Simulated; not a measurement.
# SrIrO3 (Pm-3m): scan of the energy under strain, by script

What does a strain cost in SrIrO3 (Pm-3m)? The task is a scan of the energy under strain, for SrIrO3 (Pm-3m).

Computed with an electronic-structure code, driven from Python. Level of theory: DFT PBEsol, plane waves, PAW.

### Step 1. The system

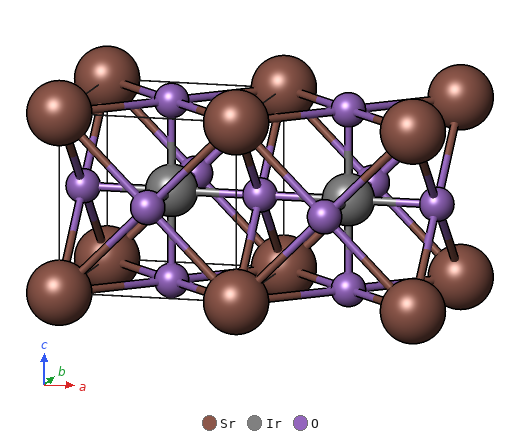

The structure that the script starts from, seen slightly off an axis (strontium brown, iridium grey, oxygen purple). 2×1×1 cells are drawn. Atoms on cell faces are repeated.

The script holds or builds the structure itself.

### Step 2. Script

Input file sriro3.py:

```python
"""Energy of SrIrO3 under biaxial strain, ions carried with the cell."""

import warnings

import dft as az
import matplotlib.pyplot as plt
import numpy as np

vectors0 = np.array([
    [3.998048, 0.0, 0.0],
    [0.0, 3.998048, 0.0],
    [0.0, 0.0, 3.998048],
])
sites = [
    ("Sr", [0.0, 0.0, 0.0]),
    ("Ir", [0.5, 0.5, 0.5]),
    ("O", [0.5, 0.5, 0.0]),
    ("O", [0.5, 0.0, 0.5]),
    ("O", [0.0, 0.5, 0.5]),
]


def build(cell):
    crystal = az.Crystal(lattice=az.Lattice.of(cell))
    for symbol, position in sites:
        crystal = crystal.atom(symbol, position)
    return crystal

warnings.simplefilter("ignore", az.DeckWarning)

# clamped ions: the fractional positions stay as typed
values = np.linspace(-0.05, 0.05, 7)
energies = []
for d in values:
    strain = np.diag([d, d, 0])
    cell = vectors0 @ (np.eye(3) + strain)
    base = (
        build(cell).calculation()
        .functional("pbesol")
        .occupations(az.OccupationsMethod.FERMI_DIRAC, width=0.1)
        .basis(520)
        .kpoints(9, 9, 9)
    )
    summary = base.run().report
    energies.append(summary["free_energy_ev"] / len(sites))
    print(f"d = {d:+.4f}  F = {energies[-1]:.5f} eV/atom")
energies = np.array(energies)

for value, e in zip(values, energies):
    print(f"strain {value:7.3f}   E - Emin = {1000 * (e - energies.min()):9.3f} meV/atom")
plt.figure(figsize=(4.5, 3))
plt.plot(values, 1000 * (energies - energies.min()), "o-")
plt.xlabel("strain")
plt.ylabel("meV/atom")
plt.tight_layout()
plt.savefig("strain.png", dpi=100)
curvature = 2 * np.polyfit(values, energies, 3)[1]
volume = abs(np.linalg.det(vectors0)) / len(sites)
print(f"d2E/dd2 over the volume: {curvature / volume * 160.21766:.1f} GPa")
```

### Step 3. The input behind the calls

The package turns the script's settings into the engine's input (first run):

```yaml
crystal:
  lattice:
    - [3.7981456, 0.0, 0.0]
    - [0.0, 3.7981456, 0.0]
    - [0.0, 0.0, 3.998048]
  atoms:
    - { symbol: Sr, position: [0.0, 0.0, 0.0] }
    - { symbol: Ir, position: [0.5, 0.5, 0.5] }
    - { symbol: O, position: [0.5, 0.5, 0.0] }
    - { symbol: O, position: [0.5, 0.0, 0.5] }
    - { symbol: O, position: [0.0, 0.5, 0.5] }
basis:
  ecutwfc: 520.0
kpoints:
  mp_grid:
    grid: [9, 9, 9]
hamiltonian:
  xc: pbesol
scf:
  occupations:
    method: fermi_dirac
    width: 0.1
```

### Step 4. The run

Command:

```
> python sriro3.py
```

The log of the run:

```text
d = -0.0500  F = -3394.76505 eV/atom
d = -0.0333  F = -3394.79731 eV/atom
d = -0.0167  F = -3394.80499 eV/atom
d = +0.0000  F = -3394.79354 eV/atom
d = +0.0167  F = -3394.76750 eV/atom
d = +0.0333  F = -3394.73003 eV/atom
d = +0.0500  F = -3394.68348 eV/atom
strain  -0.050   E - Emin =    39.939 meV/atom
strain  -0.033   E - Emin =     7.685 meV/atom
strain  -0.017   E - Emin =     0.000 meV/atom
strain   0.000   E - Emin =    11.454 meV/atom
strain   0.017   E - Emin =    37.492 meV/atom
strain   0.033   E - Emin =    74.961 meV/atom
strain   0.050   E - Emin =   121.513 meV/atom
d2E/dd2 over the volume: 697.3 GPa
```

Run time: 96 s. Hardware: 1 thread of Arm Neoverse N1, shared host; peak memory 0.53 GiB.

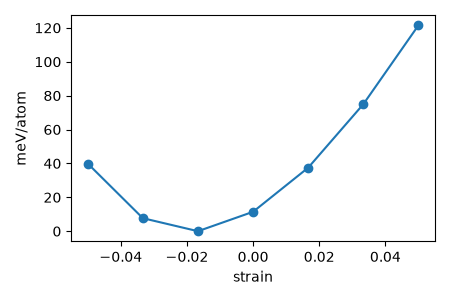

The script's own figure, strain.png.

### Step 5. Inputs of later runs

The engine's inputs for some of the other runs:

Run 3, against run 1:

```diff
@@ -3,2 +3,2 @@
-    - [3.7981456, 0.0, 0.0]
-    - [0.0, 3.7981456, 0.0]
+    - [3.9314138666666665, 0.0, 0.0]
+    - [0.0, 3.9314138666666665, 0.0]
```

Run 4, against run 1:

```diff
@@ -3,2 +3,2 @@
-    - [3.7981456, 0.0, 0.0]
-    - [0.0, 3.7981456, 0.0]
+    - [3.998048, 0.0, 0.0]
+    - [0.0, 3.998048, 0.0]
```

Run 5, against run 1:

```diff
@@ -3,2 +3,2 @@
-    - [3.7981456, 0.0, 0.0]
-    - [0.0, 3.7981456, 0.0]
+    - [4.064682133333333, 0.0, 0.0]
+    - [0.0, 4.064682133333333, 0.0]
```

### Step 6. The engine's runs

The 7 runs, in the order started:

| run | strain | energy from run 3 (meV/atom) | SCF cycles | CPU time (s) |
| --- | --- | --- | --- | --- |
| 1 | -0.050 | 39.94 | 7 | 13 |
| 2 | -0.033 | 7.68 | 8 | 13 |
| 3 | -0.017 | 0.00 | 8 | 13 |
| 4 | 0.000 | 11.45 | 8 | 6.7 |
| 5 | 0.017 | 37.49 | 8 | 15 |
| 6 | 0.033 | 74.96 | 8 | 15 |
| 7 | 0.050 | 121.51 | 8 | 16 |

Energies are free energies F = E - TS of the smeared occupations. 

### Step 7. Summary of results

```
                  quantity            value
curvature under the strain        697.3 GPa
             runs compared                7
           range of energy  121.51 meV/atom
      lowest point, strain           -0.017
```

**Reading.** Against the unstrained cell the energy per atom changes by +28.49 meV at one end of the scan and +110.06 meV at the other, and its second derivative over the volume is 697.3 GPa. What to keep in mind:
- The cell holds an odd number of electrons and is run without spin, so a magnetic state may lie lower.
- The curvature belongs to this strain pattern and to the cell's stress; it equals a single elastic constant only for simple patterns.
- In a metal a curvature from energy changes of a few meV or less hangs on mesh and smearing, in size and even in sign.
- Spin-orbit coupling, which matters for elements this heavy, is left out.
- The structure comes from a database of computed cells and needn't be a stable or known phase.
- The ions keep their fractional positions (clamped ions).
